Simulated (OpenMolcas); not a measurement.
**Multiconfigurational calculation for V²⁺**

System: V²⁺, among 4 point charges of −2 e at 1.9 Å, tetrahedron (Td), whose field is part of the energies.
Method: state-averaged CASSCF, active space 3 electrons in the shell 3d, basis ANO-RCC-VDZP, DKH2 scalar Hamiltonian, spin-orbit coupling by RASSI with atomic mean-field integrals (OpenMolcas).

**Key numbers**

- outcome: converged
- energy of the lowest spin-free term: −951.92419 hartree
- energy of the lowest spin-orbit level: −951.92485 hartree
- largest spread among components of a term: 0.0 cm⁻¹
- hardware: 1 thread of Intel Xeon (Sapphire Rapids), 10 GiB of memory available, shared host
- wall time: 12 s

**Notes**

Without dynamic correlation the splittings between terms come out too large, often by 20 to 50 %. Limits: point charges lack covalency, field too small at true ligand charges.

**The input**
```
&GATEWAY
Coord
1

V 0.0 0.0 0.0
Basis=ANO-RCC-VDZP
Group=NoSym
NoMove
AngMom=0.0 0.0 0.0
AMFI
XField
4 Angstrom 0
1.096966 1.096966 1.096966 -2.000000
1.096966 -1.096966 -1.096966 -2.000000
-1.096966 1.096966 -1.096966 -2.000000
-1.096966 -1.096966 1.096966 -2.000000
&SEWARD
&RASSCF
FileOrb=start.orb
Symmetry=1
Spin=4
nActEl=3 0 0
Inactive=9
Ras2=5
CIRoot=10 10 1
SDav=10
CIMx=300
Iter=120 100
PrWF=0.3
OrbListing=Nothing
MaxOrb=0
>>> COPY $Project.JobIph JOB001
&RASSCF
FileOrb=start.orb
Symmetry=1
Spin=2
nActEl=3 0 0
Inactive=9
Ras2=5
CIRoot=40 40 1
SDav=40
CIMx=300
Iter=120 100
PrWF=0.3
OrbListing=Nothing
MaxOrb=0
>>> COPY $Project.JobIph JOB002
&RASSI
NrOfJobIphs=2 10 40
1 2 3 4 5 6 7 8 9 10
1 2 3 4 5 6 7 8 9 10 11 12 13 14 15 16 17 18 19 20 21 22 23 24 25 26 27
28 29 30 31 32 33 34 35 36 37 38 39 40
IphNames
JOB001
JOB002
EJob
SpinOrbit
DIPRint=1.0
SOCoupling=1000.0
Subsets=2
Property=9
'ANGMOM' 1 'ANGMOM' 2 'ANGMOM' 3 'MLTPL  1' 1 'MLTPL  1' 2 'MLTPL  1' 3
'AMFI' 1 'AMFI' 2 'AMFI' 3
SOProperty=3
'ANGMOM' 1 'ANGMOM' 2 'ANGMOM' 3
```

The file start.orb holds starting orbitals from an earlier step. A driver script formed the levels outside the program, from RASSI's spin-orbit matrix and the active-space energies, averaged over the components of each term or state.

Command:
```bash
OMP_NUM_THREADS=1 MOLCAS_MEM=1689 MOLCAS_PROJECT=a pymolcas a.inp > a.log  # once for each step of the input, in one work folder
```

**Log (extracts)**
```
--- SEWARD ---
Basis set label: V.ANO-RCC...5S4P2D1F.

      Electronic valence basis set:
      ------------------
      Associated Effective Charge  23.000000 au
      Associated Actual Charge     23.000000 au
      Nuclear Model: Point charge

      Shell  nPrim  nBasis  Cartesian Spherical Contaminant
         s      21       5        X
         p      15       4        X
         d      10       2                 X
         f       6       1                 X
                  Relativistic Douglas-Kroll-Hess integrals:
                    - DKH order of Hamiltonian: 2
                    - DKH order of Properties : 0
                  Atomic mean-field integrals
--- RASSCF ---
Wave function specifications:
      -----------------------------

      Number of closed shell electrons          18
      Number of electrons in active shells       3
      Max number of holes in RAS1 space          0
      Max nr of electrons in RAS3 space          0
      Number of inactive orbitals                9
      Number of active orbitals                  5
      Number of secondary orbitals              20
      Spin quantum number                      1.5
      State symmetry                             1
Orbital specifications:
      -----------------------

      Symmetry species                           1
                                                 a
      Frozen orbitals                            0
      Inactive orbitals                          9
      Active orbitals                            5
      RAS1 orbitals                              0
      RAS2 orbitals                              5
      RAS3 orbitals                              0
      Secondary orbitals                        20
      Deleted orbitals                           0
      Number of basis functions                 34
      Number of CSFs                            10
      Number of root(s) required                10
      Iter CI   SX   CI       RASSCF       Energy    max ROT     max BLB   max BLB  Level Ln srch  Step   QN
          iter iter root      energy       change     param      element    value   shift minimum  type update
 Nr of preliminary CI iterations:   1
        1   1    7    0  -951.83146868    0.00E+00  -6.75E-02    8  21 1 -1.23E-01*  0.89   0.00    SX    NO
        2   1    7    0  -951.87724794   -4.58E-02* -5.38E-02    9  22 1  3.26E-02*  0.96   0.00    SX    NO
        3   1    6    0  -951.88793333   -1.07E-02* -4.23E-02   10  19 1  2.46E-02*  0.95   0.00    SX    NO
        4   1    6    0  -951.89364329   -5.71E-03* -3.32E-02   11  17 1  1.90E-02*  0.94   0.00    SX    NO
        5   1    6    0  -951.89706193   -3.42E-03* -4.25E-02   11  17 1  1.49E-02*  0.93   2.50    LS   YES
        6   1    6    0  -951.90019817   -3.14E-03* -5.21E-02    9  22 1 -9.18E-03*  0.92   2.50    LS   YES
        7   1    7    0  -951.90202084   -1.82E-03*  2.02E-02    9  22 1 -1.74E-02*  0.91   1.27    QN   YES
        8   1    6    0  -951.90268956   -6.69E-04*  1.64E-02    7  20 1 -6.50E-03*  0.90   1.87    LS   YES
        9   1    6    0  -951.90287367   -1.84E-04* -6.09E-03   10  23 1 -4.68E-03*  0.90   1.07    QN   YES
       10   1    6    0  -951.90303234   -1.59E-04* -3.14E-03    9  22 1  2.02E-03*  0.90   1.52    LS   YES
       11   1    5    0  -951.90305355   -2.12E-05* -5.50E-04    8  21 1  1.93E-03*  0.90   1.01    QN   YES
       12   1    5    0  -951.90305675   -3.20E-06*  2.92E-04    8  21 1  4.18E-04*  0.90   1.53    LS   YES
       13   1    5    0  -951.90305719   -4.37E-07* -4.49E-04    7  20 1 -3.84E-04*  0.90   1.00    QN   YES
       14   1    5    0  -951.90305760   -4.18E-07*  2.05E-04    5  22 1 -1.97E-04*  0.90   1.39    QN   YES
       15   1    4    0  -951.90305765   -5.17E-08* -1.09E-05    9  19 1 -2.91E-05   0.90   1.07    QN   YES
       16   1    4    0  -951.90305766   -1.60E-09   2.46E-06    9  19 1 -9.07E-06   0.90   1.35    QN   YES
      Convergence after 16 iterations
       17   1    4    0  -951.90305766   -1.67E-10   2.46E-06    9  10 1  1.49E-06   0.90   1.35    QN   YES
      Natural orbitals and occupation numbers for root  1
      sym 1:   0.860725   0.139275   1.000000   0.139275   0.860725
      Natural orbitals and occupation numbers for root  2
      sym 1:   0.137841   1.000000   0.862159   0.137841   0.862159
      Natural orbitals and occupation numbers for root  3
      sym 1:   0.138751   0.138751   0.861249   0.861249   1.000000
::    RASSCF root number  1 Total energy:   -951.92419320
::    RASSCF root number  2 Total energy:   -951.92419320
::    RASSCF root number  3 Total energy:   -951.92419320
::    RASSCF root number  4 Total energy:   -951.91816895
::    RASSCF root number  5 Total energy:   -951.91816895
::    RASSCF root number  6 Total energy:   -951.91816895
::    RASSCF root number  7 Total energy:   -951.90839226
::    RASSCF root number  8 Total energy:   -951.86503262
::    RASSCF root number  9 Total energy:   -951.86503262
::    RASSCF root number 10 Total energy:   -951.86503262
--- RASSCF ---
Wave function specifications:
      -----------------------------

      Number of closed shell electrons          18
      Number of electrons in active shells       3
      Max number of holes in RAS1 space          0
      Max nr of electrons in RAS3 space          0
      Number of inactive orbitals                9
      Number of active orbitals                  5
      Number of secondary orbitals              20
      Spin quantum number                      0.5
      State symmetry                             1
Orbital specifications:
      -----------------------

      Symmetry species                           1
                                                 a
      Frozen orbitals                            0
      Inactive orbitals                          9
      Active orbitals                            5
      RAS1 orbitals                              0
      RAS2 orbitals                              5
      RAS3 orbitals                              0
      Secondary orbitals                        20
      Deleted orbitals                           0
      Number of basis functions                 34
      Number of CSFs                            40
      Number of root(s) required                40
      Iter CI   SX   CI       RASSCF       Energy    max ROT     max BLB   max BLB  Level Ln srch  Step   QN
          iter iter root      energy       change     param      element    value   shift minimum  type update
 Nr of preliminary CI iterations:   1
        1   1    6    0  -951.81868788    0.00E+00   1.37E-02   12  25 1 -1.20E-02*  0.89   0.00    SX    NO
        2   1    6    0  -951.81984038   -1.15E-03*  6.22E-03    9  21 1 -1.15E-02*  0.88   0.00    SX    NO
        3   1    6    0  -951.82015110   -3.11E-04*  4.71E-03    9  21 1 -5.69E-03*  0.87   0.00    SX    NO
        4   1    6    0  -951.82027049   -1.19E-04*  3.50E-03    9  21 1 -3.31E-03*  0.87   0.00    SX    NO
        5   1    6    0  -951.82032345   -5.30E-05*  5.14E-03    9  21 1 -1.98E-03*  0.87   2.50    LS   YES
        6   1    5    0  -951.82036572   -4.23E-05*  2.50E-03   10  19 1  7.73E-04*  0.87   1.49    LS   YES
        7   1    6    0  -951.82037088   -5.16E-06*  1.10E-03   12  25 1  9.56E-04*  0.87   1.01    QN   YES
        8   1    5    0  -951.82037725   -6.36E-06*  1.64E-03   12  25 1  6.27E-04*  0.87   2.50    LS   YES
        9   1    5    0  -951.82038145   -4.20E-06*  3.30E-04    9  18 1 -1.62E-04*  0.86   1.17    QN   YES
       10   1    5    0  -951.82038168   -2.26E-07*  9.33E-05    9  21 1 -6.83E-05   0.86   1.29    QN   YES
       11   1    4    0  -951.82038171   -3.62E-08* -3.03E-05    9  21 1 -2.84E-05   0.86   1.25    QN   YES
       12   1    4    0  -951.82038172   -3.48E-09   6.70E-06    9  18 1  8.27E-06   0.86   1.15    QN   YES
      Convergence after 12 iterations
       13   1    4    0  -951.82038172   -1.93E-10   6.70E-06    9  18 1  2.81E-06   0.86   1.15    QN   YES
      Natural orbitals and occupation numbers for root  1
      sym 1:   0.666667   0.666667   0.666667   0.500000   0.500000
      Natural orbitals and occupation numbers for root  2
      sym 1:   0.228650   0.228299   0.881814   0.889527   0.771710
      Natural orbitals and occupation numbers for root  3
      sym 1:   0.229277   0.881183   0.228070   0.889517   0.771953
::    RASSCF root number  1 Total energy:   -951.86815491
::    RASSCF root number  2 Total energy:   -951.86366833
::    RASSCF root number  3 Total energy:   -951.86366833
::    RASSCF root number  4 Total energy:   -951.86366833
::    RASSCF root number  5 Total energy:   -951.85832885
::    RASSCF root number  6 Total energy:   -951.85832885
::    RASSCF root number  7 Total energy:   -951.85812428
::    RASSCF root number  8 Total energy:   -951.85812428
::    RASSCF root number  9 Total energy:   -951.85812428
::    RASSCF root number 10 Total energy:   -951.84729477
::    RASSCF root number 11 Total energy:   -951.84729477
::    RASSCF root number 12 Total energy:   -951.84542740
::    RASSCF root number 13 Total energy:   -951.84542739
::    RASSCF root number 14 Total energy:   -951.84542739
::    RASSCF root number 15 Total energy:   -951.84155901
::    RASSCF root number 16 Total energy:   -951.84155901
::    RASSCF root number 17 Total energy:   -951.84155901
::    RASSCF root number 18 Total energy:   -951.83939298
::    RASSCF root number 19 Total energy:   -951.83939298
::    RASSCF root number 20 Total energy:   -951.83939298
::    RASSCF root number 21 Total energy:   -951.83920710
::    RASSCF root number 22 Total energy:   -951.83920710
::    RASSCF root number 23 Total energy:   -951.83920710
::    RASSCF root number 24 Total energy:   -951.83033458
::    RASSCF root number 25 Total energy:   -951.83033458
::    RASSCF root number 26 Total energy:   -951.83033457
::    RASSCF root number 27 Total energy:   -951.82937932
::    RASSCF root number 28 Total energy:   -951.82937932
::    RASSCF root number 29 Total energy:   -951.79887918
::    RASSCF root number 30 Total energy:   -951.79162611
--- RASSI ---
SPIN-FREE ENERGIES:
  (Shifted by EMIN (a.u.) =       -951.9241931979)

 SF State       Relative EMIN(au)   Rel lowest level(eV)    D:o, cm**(-1)      L_eff

     1             0.0000000000        0.0000000000              0.0000         2.7
     2             0.0000000000        0.0000000000              0.0000         2.7
     3             0.0000000000        0.0000000000              0.0000         2.7
     4             0.0060242461        0.1639280868           1322.1692         2.7
     5             0.0060242461        0.1639280868           1322.1692         2.7
     6             0.0060242461        0.1639280868           1322.1692         2.7
     7             0.0158009360        0.4299653724           3467.9046         2.8
    11             0.0560382836        1.5248793808          12298.9816         3.5
     9             0.0591605791        1.6098413689          12984.2463         0.9
    10             0.0591605791        1.6098413689          12984.2463         0.9
     8             0.0591605791        1.6098413689          12984.2463         0.9
    12             0.0605248701        1.6469656172          13283.6735         3.8
    13             0.0605248716        1.6469656584          13283.6739         3.8
    14             0.0605248716        1.6469656584          13283.6739         3.8
    15             0.0658643477        1.7922602053          14455.5534         3.6
    16             0.0658643506        1.7922602840          14455.5541         3.6
    17             0.0660689163        1.7978268002          14500.4510         3.6
    18             0.0660689163        1.7978268002          14500.4510         3.6
    19             0.0660689179        1.7978268447          14500.4514         3.6
    20             0.0768984319        2.0925129309          16877.2550         3.7
    21             0.0768984319        2.0925129309          16877.2550         3.7
    22             0.0787658022        2.1433266664          17287.0954         3.9
    23             0.0787658064        2.1433267811          17287.0963         3.9
    24             0.0787658064        2.1433267811          17287.0963         3.9
    25             0.0826341880        2.2485908077          18136.1080         1.9
    26             0.0826341907        2.2485908797          18136.1085         1.9
    27             0.0826341907        2.2485908797          18136.1085         1.9
    28             0.0848002217        2.3075315869          18611.4974         4.2
    29             0.0848002224        2.3075316061          18611.4976         4.2
    30             0.0848002224        2.3075316061          18611.4976         4.2
    31             0.0849860944        2.3125894402          18652.2917         4.4
    32             0.0849860944        2.3125894402          18652.2917         4.4
    33             0.0849860978        2.3125895326          18652.2925         4.4
    34             0.0938586225        2.5540232281          20599.5866         2.2
    35             0.0938586225        2.5540232281          20599.5866         2.2
    36             0.0938586248        2.5540232910          20599.5871         2.2
    37             0.0948138746        2.5800169639          20809.2402         3.0
    38             0.0948138752        2.5800169793          20809.2403         3.0
    39             0.1253140132        3.4099680160          27503.2469         2.5
    40             0.1325670917        3.6073343352          29095.1136         2.8
Eigenvalues of complex Hamiltonian:
   -----------------------------------
  (Shifted by EMIN (a.u.) =       -951.9241931979)

 SO State       Relative EMIN(au)   Rel lowest level(eV)    D:o, cm**(-1)     J-value

     1            -0.0006561669        0.0000000000              0.0000         1.8
     2            -0.0006561669        0.0000000000              0.0000         1.8
     3            -0.0006561669        0.0000000000              0.0000         1.8
     4            -0.0006561669        0.0000000000              0.0000         1.8
     5            -0.0005271644        0.0035103385             28.3128         2.0
     6            -0.0005271644        0.0035103385             28.3128         2.0
     7             0.0002299487        0.0241124358            194.4799         2.5
     8             0.0002299487        0.0241124358            194.4799         2.6
     9             0.0002299487        0.0241124358            194.4799         2.7
    10             0.0002299487        0.0241124358            194.4799         2.9
    11             0.0007720677        0.0388642448            313.4613         3.1
    12             0.0007720677        0.0388642448            313.4613         3.1
    13             0.0057964643        0.1755850420           1416.1889         2.4
    14             0.0057964643        0.1755850420           1416.1889         2.4
    15             0.0058913916        0.1781681443           1437.0230         2.5
    16             0.0058913916        0.1781681442           1437.0230         2.6
    17             0.0058913916        0.1781681442           1437.0230         2.5
    18             0.0058913916        0.1781681442           1437.0230         2.4
    19             0.0061909784        0.1863203174           1502.7747         2.8
    20             0.0061909784        0.1863203174           1502.7747         2.8
    21             0.0063044415        0.1894078047           1527.6770         2.6
    22             0.0063044415        0.1894078047           1527.6770         2.6
    23             0.0063044415        0.1894078047           1527.6770         3.2
    24             0.0063044415        0.1894078047           1527.6770         3.2
    25             0.0158783232        0.4499263975           3628.9011         2.6
    26             0.0158783232        0.4499263975           3628.9011         3.0
    27             0.0158783232        0.4499263975           3628.9011         3.0
    28             0.0158783232        0.4499263975           3628.9011         2.6
    29             0.0560001997        1.5416982758          12434.6352         2.8
    30             0.0560001997        1.5416982758          12434.6352         2.8
    31             0.0585506705        1.6111001211          12994.3988         0.5
    32             0.0585506705        1.6111001211          12994.3988         0.5
    33             0.0588406152        1.6189899191          13058.0343         1.3
    34             0.0588406152        1.6189899187          13058.0343         1.0
    35             0.0588406152        1.6189899187          13058.0343         1.0
    36             0.0588406152        1.6189899191          13058.0343         1.3
    37             0.0594912399        1.6366943186          13200.8299         1.9
    38             0.0594912399        1.6366943186          13200.8299         1.9
    39             0.0594918858        1.6367118942          13200.9717         2.2
    40             0.0594918858        1.6367118942          13200.9717         2.1
    41             0.0594918858        1.6367118941          13200.9717         1.6
Weights of the five most important spin-orbit-free states for each spin-orbit state.

 SO State  Total energy (au)           Spin-free states, spin, and weights
 -------------------------------------------------------------------------------------------------------
    1        -0.000656       3 1.5  0.5938    2 1.5  0.2292    1 1.5  0.1555    4 1.5  0.0101    6 1.5  0.0082
    2        -0.000656       3 1.5  0.4870    1 1.5  0.3903    2 1.5  0.1012    6 1.5  0.0113    4 1.5  0.0051
    3        -0.000656       2 1.5  0.4673    1 1.5  0.3606    3 1.5  0.1506    5 1.5  0.0091    4 1.5  0.0080
    4        -0.000656       2 1.5  0.5069    1 1.5  0.3983    3 1.5  0.0732    5 1.5  0.0114    4 1.5  0.0052
    5        -0.000527       1 1.5  0.3319    3 1.5  0.3319    2 1.5  0.3319    5 1.5  0.0014    4 1.5  0.0014
    6        -0.000527       2 1.5  0.3319    1 1.5  0.3319    3 1.5  0.3319    6 1.5  0.0014    4 1.5  0.0014
    7         0.000230       2 1.5  0.6047    3 1.5  0.2218    1 1.5  0.1593    4 1.5  0.0051    5 1.5  0.0050
    8         0.000230       3 1.5  0.5827    1 1.5  0.2872    2 1.5  0.1159    6 1.5  0.0052    4 1.5  0.0048
    9         0.000230       2 1.5  0.5377    1 1.5  0.3675    3 1.5  0.0806    5 1.5  0.0054    4 1.5  0.0045
   10         0.000230       1 1.5  0.5003    3 1.5  0.4294    2 1.5  0.0561    6 1.5  0.0054    5 1.5  0.0044
   11         0.000772       3 1.5  0.3314    1 1.5  0.3314    2 1.5  0.3314    6 1.5  0.0018    4 1.5  0.0018
   12         0.000772       3 1.5  0.3314    2 1.5  0.3314    1 1.5  0.3314    4 1.5  0.0018    5 1.5  0.0018
```

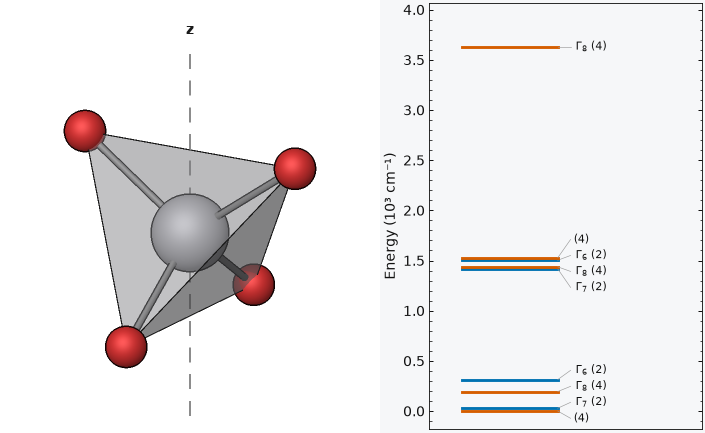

V²⁺ (3d³) among 4 point charges of −2 e at 1.9 Å, arranged as: tetrahedron (Td), with its levels. Labels give the representation in O, Td, D4 or D3 as the site allows (double group for half-integer spin) where it could be assigned and, in brackets, the degeneracy; spin-free states, where drawn, share the zero of the spin-orbit levels. The ground level is 4-fold degenerate, 100 % from states of spin multiplicity 4. The next level lies at 28 cm⁻¹ (Γ₇).
